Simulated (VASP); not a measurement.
# GaN: pressure against volume, fitted and tested on a withheld row

System: GaN, 1 Ga and 1 N in the cell, space group F-43m. From the study “GaN: structure and properties in VASP”.

Method: r2SCAN with rVV10; plane waves and PAW (Ga_d, N) (VASP 6.6.1). Settings shared by all rows: PAW datasets (Ga_d, N), PAW release PBE 64, 7×7×7 k-mesh, ENCUT 520 eV, ISMEAR 0, SIGMA 0.05 eV. Semilocal functionals usually underestimate gaps. Spin-orbit coupling is left out; it would split some degenerate bands. No search among competing phases was made, and a listed structure need not be the one stable at ambient conditions. All values are for a static lattice at zero temperature.

Each row is one run; the cell is scaled evenly and the fractional positions agree within 0.0002.

The table, with one value held back:

```csv
volume (Å³/atom),pressure (GPa)
10.677,14.11
10.904,?
11.132,4.22
11.359,0.08
11.586,-3.70
11.813,-7.15
12.04,-10.19
```

**Question.** Fit the rows given and predict the pressure at volume = 10.904 Å³/atom.

**Law.** The bulk modulus is B = −dP/d ln V, and it changes with volume, so the pressure is fitted as a parabola in u = ln(V/11.359). In symbols, P = c0 + c1 u + c2 u², with pressure in GPa.

**Fit.** Least squares on 6 rows gives c0 = 0.059854, c1 = -200.445 and c2 = 423.25.

```csv
volume (Å³/atom),u,computed,fit,computed − fit
10.677,-0.061918,14.11,14.094,0.016
11.132,-0.020187,4.22,4.279,-0.059
11.359,0,0.08,0.060,0.020
11.586,0.019787,-3.70,-3.741,0.041
11.813,0.03919,-7.15,-7.146,-0.004
12.04,0.058224,-10.19,-10.176,-0.014
```

At V = 11.359, where u = 0, the slope gives B = −dP/d ln V = 200 GPa. The fit crosses zero pressure at u = 3.0e-4, V = 11.36 Å³/atom.

**Prediction.** At volume = 10.904 Å³/atom, u = -0.040881, so the law predicts 8.962 GPa. The computed value is 8.80 GPa, 0.162 below the prediction (1.8 % of it). The row lies between fitted rows, so this is an interpolation. The miss is 5.1 times the rms residual of the fit, 0.032.

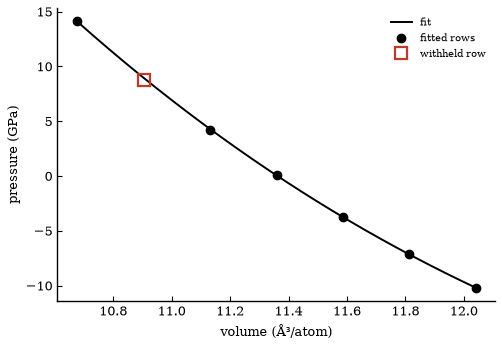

The rows, the fitted law and the withheld row.

Measured cost of this study's runs, whether or not they are used above (VASP, SCF, r2SCAN+rVV10, GaN, 2 atoms, k-mesh 7×7×7, cutoff 520 eV): 7 runs, 21 to 37 s each, on 2 MPI ranks of Intel Xeon 6975P-C (Granite Rapids), shared host.

[Lines on the potential files, build, host, timing and source positions are cut from VASP's logs without a mark.]

[Logs are printed without paths, hosts, clocks, repeated set-up lines and the standing remarks that a program may print on its own settings, such as how far it seeks lower states.]

[Hosts, paths, dates, database ids (printed as entryN), source tags and the programs' standing remarks are cut or masked in the printed files.]

[A measured line is paired with the nearest computed mode of its activity, which favours agreement.]

[In band tables of VASP the shares of atoms and orbitals are scaled to a sum of 1 inside the atoms' spheres.]
